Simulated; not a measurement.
**Run report: LiBr, single-point calculation**

System: LiBr (2 atoms in the cell).
Method: DFT, PBE, plane waves, PAW, no spin polarisation.

The structure derives from an entry of the Crystallography Open Database. The geometry comes from this level: r2SCAN. It belongs to a series of runs on one base structure; here: scf.occupations = cold 0.5. Figures and captions count atoms from 1; the log counts them from 0 in places.

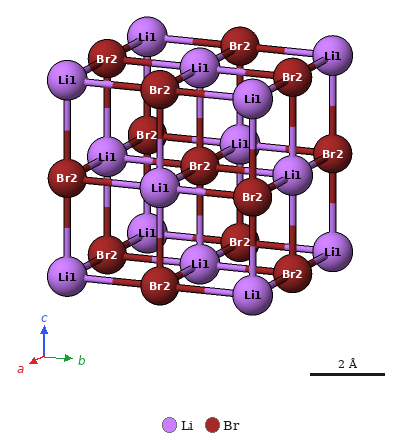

Figure 1. The structure (ball-and-stick view of the cell 4 times as large as that of the calculation, set on its symmetry axes, seen slightly off an axis; atoms are numbered from 1 in the order of the input). An atom can appear more than once, as a periodic image. Near neighbours in the periodic cell (some may lie outside the picture): Li has 6 Br at 2.74 Å; Br has 6 Li at 2.74 Å.

The input
```yaml
crystal:
  lattice:
    - [0.0, 2.7395485832, 2.7395485832]
    - [2.7395485832, 0.0, 2.7395485832]
    - [2.7395485832, 2.7395485832, 0.0]
  atoms:
    - { symbol: Li, position: [0.0, 0.0, 0.0] }
    - { symbol: Br, position: [0.5, 0.5, 0.5] }
kpoints:
  mp_grid: { grid: [6, 6, 6] }
hamiltonian:
  xc: pbe
scf:
  occupations: { method: cold, width: 0.5 }
  n_extra_bands: 4
output:
  forces: true
  stress: true
  eigenvalues: true
```

Machine: 4 threads of Arm Neoverse N1, 112 GiB of memory available, shared host.

Run as:
```bash
dft run input.yaml --threads 4 --pin off --max-ram 3686MiB --backend cpu --events-out ev --progress --plain --runs-dir out
```

Output
```
scf.n_extra_bands = 4 over 5 filled bands (N_el = 10.0): the run solves 9 bands
Engine: dft, aarch64-unknown-linux-gnu
Pseudopotentials: kind: paw
Pseudopotential: Li, paw, valence charge 3, recommended cutoff 420 eV (normal), Li.paw
Pseudopotential: Br, paw, valence charge 7, recommended cutoff 420 eV (normal), Br.paw
Functional definition: PBE
  parameter kappa = 0.804
  parameter beta = 0.06672455060314922
  exchange = pbe_x(kappa = kappa, mu = beta*pi^2/3)
  correlation = pbe_c(beta = beta)
Crystal: 2 atoms, lattice volume = 41.121 Å³
Basis set: ecut = 420 eV, 821 PW (Γ), exchange–correlation on 54×54×54 points (8 copies of the dense FFT grid, shifted against one another)
Bands: 9, of which v1, the nominal top of the filled ones, is band 5 counted from 1 (4 counted from 0)
Symmetry: 48 space group operations
Space group: Fm-3m (ITA 225), of the structure as read, at distance tolerance 3.5e-5 Å
k-points: 16 of 216
Non-local potential: Li, projectors of the file, l = 0: 3, l = 1: 2, l = 2: 1
Non-local potential: Br, projectors of the file, l = 0: 2, l = 1: 2, l = 2: 2
PAW form: soft (Blöchl's): semilocal exchange-correlation on the pseudo side does not see the compensation charge
PAW one-centre angular grid: Li, 110 points (default); XC on 64 Gauss nodes
PAW one-centre angular grid: Br, 110 points (default); XC on 64 Gauss nodes
Initial density: superposition of atomic densities (neutral atoms: chi_scale 0, normalization atom), corrected by the library's trained network
Initial wavefunctions: pseudopotential atomic-orbital guess
Functional: x = pbe(κ = 0.804, μ = 0.2195149727645171), c = pbe(β = 0.06672455060314922)
SCF iter   1: F=—  HF=-2990.958088 eV  |F-HF|=—  |Δ(HF+E_count)|=         —  Δρ=3.60e-4  dr2=8.55e-5  ethr=1.77e-3  ⟨swp⟩=6.0  Hψ=928  notcnv=0
preconditioner: auto → none  [insulator: Δε(μ)=4.989 eV  Ē_g=12.979 eV  σ=0.500 eV  W_gap=1.00  n_scr=8 (ndim 8)  ℏωp=16.4 eV  f_vac=0.000  D(μ)=-0.00/eV (n_scr^D=0)  ε∞_Penn≈2.6]
SCF iter   2: F=—  HF=-2990.958088 eV  |F-HF|=—  |Δ(HF+E_count)|=   1.97e-7  S|Δr|=  1.62e-13  Δρ=1.58e-4  dr2=1.51e-5  ethr=8.55e-7  ⟨swp⟩=2.9  Hψ=378  notcnv=0
SCF iter   3: F=—  HF=-2990.958084 eV  |F-HF|=—  |Δ(HF+E_count)|=   4.31e-6  S|Δr|=  5.39e-14  Δρ=6.98e-5  dr2=2.55e-6  ethr=1.51e-7  ⟨swp⟩=2.0  Hψ=208  notcnv=0
SCF iter   4: F=—  HF=-2990.958083 eV  |F-HF|=—  |Δ(HF+E_count)|=   8.12e-7  S|Δr|=  1.08e-13  Δρ=2.25e-5  dr2=3.72e-7  ethr=2.55e-8  ⟨swp⟩=2.0  Hψ=205  notcnv=0
SCF iter   5: F=-2990.958083 eV  HF=-2990.958083 eV  |F-HF|=5.17e-8  |Δ(HF+E_count)|=   3.10e-8  S|Δr|=  2.70e-14  Δρ=1.14e-5  dr2=9.20e-8  ethr=1.00e-9  ⟨swp⟩=6.1  Hψ=783  notcnv=0
SCF 1 converged in 5 iterations: F = -2990.958083 eV  dr2 = 9.20e-8
  greatest PAW one-centre occupation: 1.000 electrons in one spin orbital (limit 2), on the Li atom at site 0 (counted from 0), in its partial waves of l = 0
SCF converged after 5 iterations
Stability not checked: this state was not tested for a lower state beside it, because cold or Methfessel-Paxton smearing, or corrected tetrahedra, fill the levels in a way that the test cannot read (fill_not_monotonic; see scf.lower_state_search)
Free energy (F): -2990.958083 eV
F+E_penalty+E_count: -2990.958083 eV  (lagrangian_ev)
Harris-Foulkes:  -2990.958083 eV  (|F-HF|=5.17e-8)
Internal energy: -2990.958083 eV  (E = F + TS)
E sigma→0 (E₀):  -2990.958083 eV
Fermi energy:    5.050420 eV
Step filling:    the computed levels leave a gap of 4.9908 eV = 10.0 smearing widths at the electron count; against every level under it full and every level over it empty, smearing changes F+E_penalty+E_count by -1.01e-12 meV and its σ→0 estimate by -4.47e-11 meV
--- Per-component energies (eV) ---
  E_band       = -101.265431
  E_kinetic    = 155.769949
  E_local      = -309.866564  (includes V_loc(G=0)·N_el)
  E_nonlocal   = 37.135700
  E_hartree    = 79.216968
  E_xc         = -276.008014
  E_vxc        = -118.399889  (∫ρ·V_xc dr)
  E_paw        = -2267.628002  (= ΣΔE_a)
  E_vpaw       = -24.341774  (= ΣTr[D̂ρ^β])
  E_aug_tail   = 0.000011  (compensation charges beyond the density's cutoff)
  E_ewald      = -409.578131
  E_smearing   = 0.000000  (= −TS)
  E_closure    = -0.000000  (closes the sum)
  E_count      = -0.000000  (occupations off the electron count; not in F)
  Σ components = -2990.958083   (vs F -2990.958083, Δ=0.00e0)
--- Forces (eV/Å), atoms counted from 1 ---
  atom   1  Li    -0.00000000     0.00000000     0.00000000
  atom   2  Br     0.00000000    -0.00000000     0.00000000
  max |Σ_I F_I| component: 1.77e-30 eV/Å
--- Stress (GPa, compression-positive) ---
        0.471749       0.000000      -0.000000
        0.000000       0.471749       0.000000
       -0.000000       0.000000       0.471749
  P = ⅓ Tr σ = 0.4717 GPa (4.717 kbar)
--- Band table (eV; the first three rows and the last of 16) ---
  k-point 0: bands = ["-42.2230", "-11.3264", "2.1468", "2.1468", "2.1468", "7.1377", "12.6697", "12.6697", "12.6697"]
  k-point 1: bands = ["-42.2227", "-11.2142", "1.1927", "2.0740", "2.0740", "7.9171", "11.7451", "12.1326", "12.1326"]
  k-point 2: bands = ["-42.2222", "-10.9721", "-0.2010", "1.9408", "1.9408", "8.0329", "10.7569", "10.7569", "12.7523"]
  k-point 15: bands = ["-42.2216", "-10.6473", "-0.4334", "0.4279", "0.9858", "9.3213", "10.4723", "11.9767", "12.7596"]
```

Key numbers

| quantity | value |
| --- | --- |
| outcome | converged |
| space group (tolerance 0.01 Å) | Fm-3m (225) |
| electrons treated | 10 |
| free energy | −2990.9581 eV |
| Fermi energy | 5.050 eV |
| gap on the k-point mesh | 4.99 eV |
| pressure | 0.47 GPa |
| largest force (length of the vector) | under 0.001 eV/Å |
| peak memory | 0.27 GiB |

Remarks

Settings chosen away from the usual ones: scf.occupations = cold 0.5.

The run behind this (2 atoms in its input) needed 0.45 s of wall time on 4 threads of Arm Neoverse N1. The machine was shared, so the time is rough. The program was a development build.
